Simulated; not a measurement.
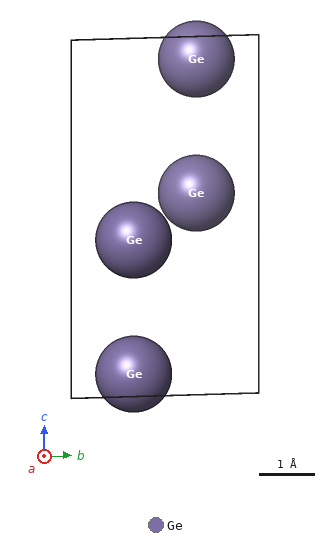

The structure as given in the input (spheres-only view of the cell of the calculation, along the a axis).

**Run report: Ge, field-gradient calculation**

System: Ge (P-1, 4 atoms in the cell).
Method: DFT, PBE, PAW with the program's default frozen-core files, scalar-relativistic, no spin polarisation.

The structure derives from a Materials Project entry. It belongs to a series of runs on one base structure; here: equal xy, yz and zx shear strains of +3 %, PAW files. Figures and captions count atoms from 1; the log counts them from 0 in places.

### The program's output
```
Engine: dft, x86_64-unknown-linux-gnu
Pseudopotentials: kind: paw
Pseudopotential: Ge, paw, valence charge 14, recommended cutoff 420 eV (normal), Ge.paw
Functional definition: PBE
  parameter kappa = 0.804
  parameter beta = 0.06672455060314922
  exchange = pbe_x(kappa = kappa, mu = beta*pi^2/3)
  correlation = pbe_c(beta = beta)
Crystal: 4 atoms, lattice volume = 91.272 Å³
Basis set: ecut = 420 eV, 1799 PW (Γ), exchange–correlation on 54×54×90 points (8 copies of the dense FFT grid, shifted against one another)
Bands: 34, of which v1, the nominal top of the filled ones, is band 28 counted from 1 (27 counted from 0)
Symmetry: 2 space group operations
Space group: P-1 (ITA 2), of the structure as read, at distance tolerance 4.5e-5 Å
k-points: 364 of 726
Non-local potential: Ge, projectors of the file, l = 0: 2, l = 1: 2, l = 2: 3, l = 3: 1
PAW form: soft (Blöchl's): semilocal exchange-correlation on the pseudo side does not see the compensation charge
PAW one-centre angular grid: Ge, 590 points (default); XC on 64 Gauss nodes
Initial density: superposition of atomic densities (neutral atoms: chi_scale 0, normalization atom), corrected by the library's trained network
Initial wavefunctions: pseudopotential atomic-orbital guess
Functional: x = pbe(κ = 0.804, μ = 0.2195149727645171), c = pbe(β = 0.06672455060314922)
SCF iter   1: F=—  HF=-17179.787048 eV  |F-HF|=—  |Δ(HF+E_count)|=         —  Δρ=1.13e-3  dr2=1.39e-3  ethr=1.77e-3  ⟨swp⟩=6.1  Hψ=48137  notcnv=0  defer=1
preconditioner: auto → Resta (q_TF=auto, 2.515 Å⁻¹)  ε∞=2.7  [insulator: Δε(μ)=0.119 eV  Ē_g=22.572 eV  σ=0.050 eV  W_gap=0.51  n_scr=22 (ndim 8)  ℏωp=29.1 eV  f_vac=0.071  D(μ)=0.14/eV (n_scr^D=0)  ε∞_Penn≈2.7]
SCF iter   2: F=—  HF=-17179.785329 eV  |F-HF|=—  |Δ(HF+E_count)|=   1.72e-3  Δρ=9.07e-4  dr2=5.91e-4  ethr=2.49e-6  ⟨swp⟩=2.0  Hψ=24071  notcnv=0  defer=3
preconditioner: auto → Kerker (q_TF=auto, 2.515 Å⁻¹)  [metal: Δε(μ)=0.116 eV  Ē_g=22.552 eV  σ=0.050 eV  W_gap=0.50  n_scr=22 (ndim 8)  ℏωp=29.1 eV  f_vac=0.070  D(μ)=0.14/eV (n_scr^D=0)]
SCF iter   3: F=—  HF=-17179.785179 eV  |F-HF|=—  |Δ(HF+E_count)|=   1.50e-4  Δρ=4.99e-4  dr2=2.79e-4  ethr=1.05e-6  ⟨swp⟩=2.0  Hψ=19310  notcnv=0  defer=3
SCF iter   4: F=—  HF=-17179.785243 eV  |F-HF|=—  |Δ(HF+E_count)|=   6.34e-5  Δρ=2.24e-4  dr2=2.92e-5  ethr=4.97e-7  ⟨swp⟩=2.0  Hψ=22223  notcnv=0  defer=3
SCF iter   5: F=—  HF=-17179.785108 eV  |F-HF|=—  |Δ(HF+E_count)|=   1.34e-4  Δρ=7.32e-5  dr2=3.66e-6  ethr=5.21e-8  ⟨swp⟩=2.0  Hψ=22059  notcnv=0  defer=3
SCF iter   6: F=—  HF=-17179.785110 eV  |F-HF|=—  |Δ(HF+E_count)|=   1.38e-6  Δρ=1.41e-5  dr2=1.74e-7  ethr=6.54e-9  ⟨swp⟩=2.0  Hψ=22246  notcnv=0  defer=3
SCF iter   7: F=-17179.785110 eV  HF=-17179.785110 eV  |F-HF|=7.31e-8  |Δ(HF+E_count)|=   1.35e-7  Δρ=9.18e-6  dr2=5.62e-8  ethr=1.79e-10  ⟨swp⟩=6.6  Hψ=44463  notcnv=0
SCF 1 converged in 7 iterations: F = -17179.785110 eV  dr2 = 5.62e-8
  greatest PAW one-centre occupation: 0.998 electrons in one spin orbital (limit 2), on the Ge atom at site 2 (counted from 0), in its partial waves of l = 2
SCF converged after 7 iterations
Free energy (F): -17179.785110 eV
Harris-Foulkes:  -17179.785110 eV  (|F-HF|=7.31e-8)
Internal energy: -17179.783880 eV  (E = F + TS)
E sigma→0 (E₀):  -17179.784495 eV
Entropy (-TS):   -0.001230 eV (-0.307 meV/atom)
Fermi energy:    8.568638 eV
--- Per-component energies (eV) ---
  E_band       = -601.969719
  E_kinetic    = 446.024602
  E_local      = -9918.903352  (includes V_loc(G=0)·N_el)
  E_nonlocal   = 1674.259573
  E_hartree    = 4353.549959
  E_xc         = -302.348701
  E_vxc        = -258.540983  (∫ρ·V_xc dr)
  E_paw        = -8079.595574  (= ΣΔE_a)
  E_vpaw       = -1251.937681  (= ΣTr[D̂ρ^β])
  E_aug_tail   = 0.001237  (compensation charges beyond the density's cutoff)
  E_ewald      = -5352.771624
  E_smearing   = -0.001230  (= −TS)
  E_closure    = 0.000000  (closes the sum)
  Σ components = -17179.785110   (vs F -17179.785110, Δ=0.00e0)
--- Forces (eV/Å), atoms counted from 1 ---
  atom   1  Ge     0.05658887    -0.16999312     0.01242974
  atom   2  Ge    -0.37782749    -0.14835068     0.03391764
  atom   3  Ge     0.37782749     0.14835068    -0.03391764
  atom   4  Ge    -0.05658887     0.16999312    -0.01242974
  max |Σ_I F_I| component: 2.78e-17 eV/Å
--- Stress (GPa, compression-positive) ---
        3.153572      -2.080982      -1.451324
       -2.080982       3.126687      -1.447413
       -1.451324      -1.447413       2.919172
  P = ⅓ Tr σ = 3.0665 GPa (30.665 kbar)
--- PAW observables at the nuclei: V_zz in 10²¹ V/m², potentials from the cell's mean, atoms counted from 1 ---
  atom   1  Ge V_zz =    -1.167367   η = 0.6258   by run symmetry: allowed
            electrostatic potential = -4321.433382 V   contact ρ = 210253.906676 e/Å³
  atom   2  Ge V_zz =    -2.189246   η = 0.8996   by run symmetry: allowed
            electrostatic potential = -4321.431659 V   contact ρ = 210253.905098 e/Å³
  atom   3  Ge V_zz =    -2.189246   η = 0.8996   by run symmetry: allowed
            electrostatic potential = -4321.431659 V   contact ρ = 210253.905098 e/Å³
  atom   4  Ge V_zz =    -1.167367   η = 0.6258   by run symmetry: allowed
            electrostatic potential = -4321.433382 V   contact ρ = 210253.906676 e/Å³
--- Band table (eV; the first three rows and the last of 364) ---
  k-point 0: bands = ["-16.3701", "-16.3498", "-16.3302", "-16.3261", "-16.3078", "-16.3008", "-16.2958", "-16.2926", "-16.2456", "-16.2400", "-16.1209", "-16.1157", "-16.1064", "-16.1049", "-16.0791", "-16.0731", "-16.0681", "-16.0642", "-16.0465", "-16.0267", "-4.2562", "-2.2141", "0.9176", "6.9820", "7.0960", "8.3200", "8.4252", "8.4833", "8.6517", "8.7006", "10.6807", "10.9303", "11.2598", "12.9169"]
  k-point 1: bands = ["-16.3684", "-16.3483", "-16.3337", "-16.3265", "-16.3078", "-16.3057", "-16.2894", "-16.2884", "-16.2487", "-16.2438", "-16.1180", "-16.1146", "-16.1061", "-16.1036", "-16.0810", "-16.0799", "-16.0634", "-16.0610", "-16.0478", "-16.0286", "-4.1726", "-2.4790", "1.3515", "6.8153", "7.0637", "7.1752", "8.4177", "8.5107", "8.5373", "9.6440", "10.8490", "11.1083", "11.3836", "12.7285"]
  k-point 2: bands = ["-16.3636", "-16.3461", "-16.3390", "-16.3293", "-16.3095", "-16.3081", "-16.2798", "-16.2786", "-16.2565", "-16.2533", "-16.1135", "-16.1105", "-16.1040", "-16.1007", "-16.0890", "-16.0853", "-16.0608", "-16.0527", "-16.0503", "-16.0339", "-3.9250", "-3.0098", "2.3844", "5.2289", "7.2584", "7.3744", "8.0363", "8.1525", "8.7854", "9.6659", "11.2226", "11.5217", "12.2851", "12.4953"]
  k-point 363: bands = ["-16.3789", "-16.3710", "-16.3570", "-16.3489", "-16.2941", "-16.2726", "-16.2488", "-16.2369", "-16.2142", "-16.1977", "-16.1776", "-16.1597", "-16.1516", "-16.1179", "-16.1078", "-16.1012", "-16.0423", "-16.0341", "-16.0189", "-16.0123", "-2.5291", "-1.0183", "0.1803", "2.1503", "4.1816", "5.3379", "6.1910", "6.6865", "9.7680", "10.3157", "11.8992", "12.0064", "13.5571", "13.9012"]
```

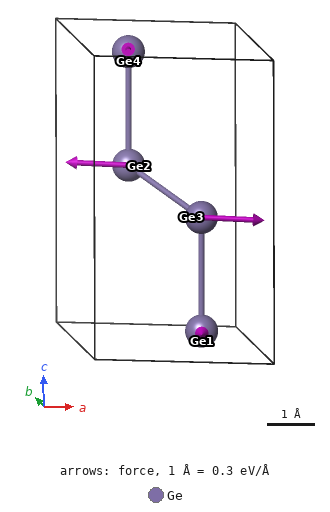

Forces on the atoms as pink arrows (ball-and-stick view of the cell of the calculation, seen slightly off an axis; atoms are numbered from 1 in the order of the input). The largest act on Ge2, Ge3 (0.41 eV/Å); Ge1, Ge4 (0.18 eV/Å). The geometry is not a stationary point of this energy.

This output came from the following input.

### The input
```yaml
crystal:
  lattice:
    - [3.9975858431, 0.0599637876, 0.0599637876]
    - [-1.9468627582, 3.4320290002, 0.0219482696]
    - [0.0989906692, 0.0989906692, 6.59937795]
  atoms:
    - { symbol: Ge, position: [0.6666666667, 0.3333333333, 0.06290125] }
    - { symbol: Ge, position: [0.3333333333, 0.6666666667, 0.56290125] }
    - { symbol: Ge, position: [0.6666666667, 0.3333333333, 0.43709875] }
    - { symbol: Ge, position: [0.3333333333, 0.6666666667, 0.93709875] }
kpoints:
  mp_grid: { grid: [11, 11, 6] }
scf:
  occupations: { method: fermi_dirac, width: 0.05 }
hamiltonian:
  xc: pbe
  pseudopotentials: { kind: paw }
output:
  forces: true
  stress: true
  eigenvalues: true
  efg: { contact_densities: true }
```

Run as:
```bash
dft run input.yaml --threads 1 --pin off --max-ram 4096MiB --backend cpu --events-out ev --progress --plain --runs-dir out
```

### Key numbers

| quantity | value |
| --- | --- |
| outcome | converged |
| space group (tolerance 0.01 Å) | P-1 (2) |
| electrons treated | 56 |
| free energy | −17179.7851 eV |
| Fermi energy | 8.569 eV |
| pressure | 3.07 GPa |
| field gradient V_zz (10²¹ V/m²) | Ge −1.17, Ge −2.19, Ge −2.19, Ge −1.17 |
| largest force (length of the vector) | 0.407 eV/Å |
| hardware | 1 thread of AMD EPYC (Zen 3), 32 GiB of memory available, shared host |
| wall time | 51 s |
| peak memory | 0.99 GiB |
